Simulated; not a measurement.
# Ga₂Cu seen along its three axes

Ga₂Cu in the tetragonal space group P4/mmm; a = 2.857 Å and c = 5.854 Å. The picture shows the structure after relaxing cell and atoms with PBE.

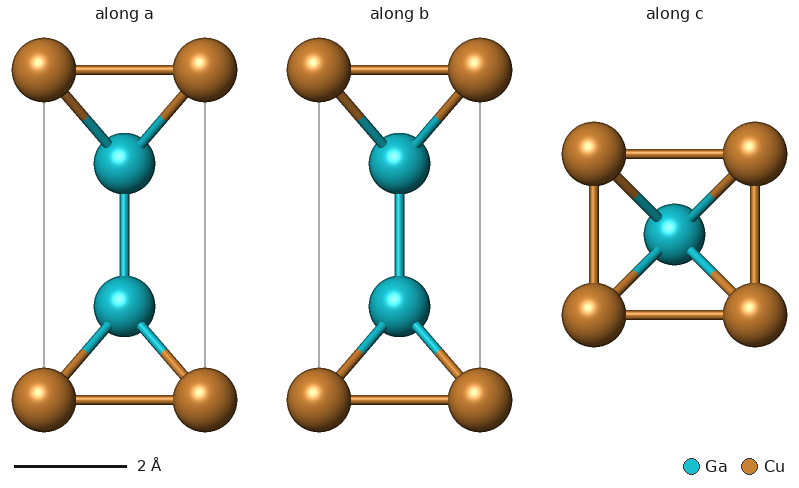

Down c the outline of the cell is a square, 2.86 Å on a side. The other two views show the cell's height c = 5.85 Å.

Atoms that lie behind one another merge in such a view: the 10 balls drawn show at 6 places down a, 6 places down b and 5 places down c.

Whether Ga₂Cu takes this structure at room conditions isn't tested here.

Measured cost: 36 s on 1 thread of Arm Neoverse V2, shared host (cell relaxation, PBE, Ga2Cu, 3 atoms, k-mesh 14×14×7, cutoff 420 eV).
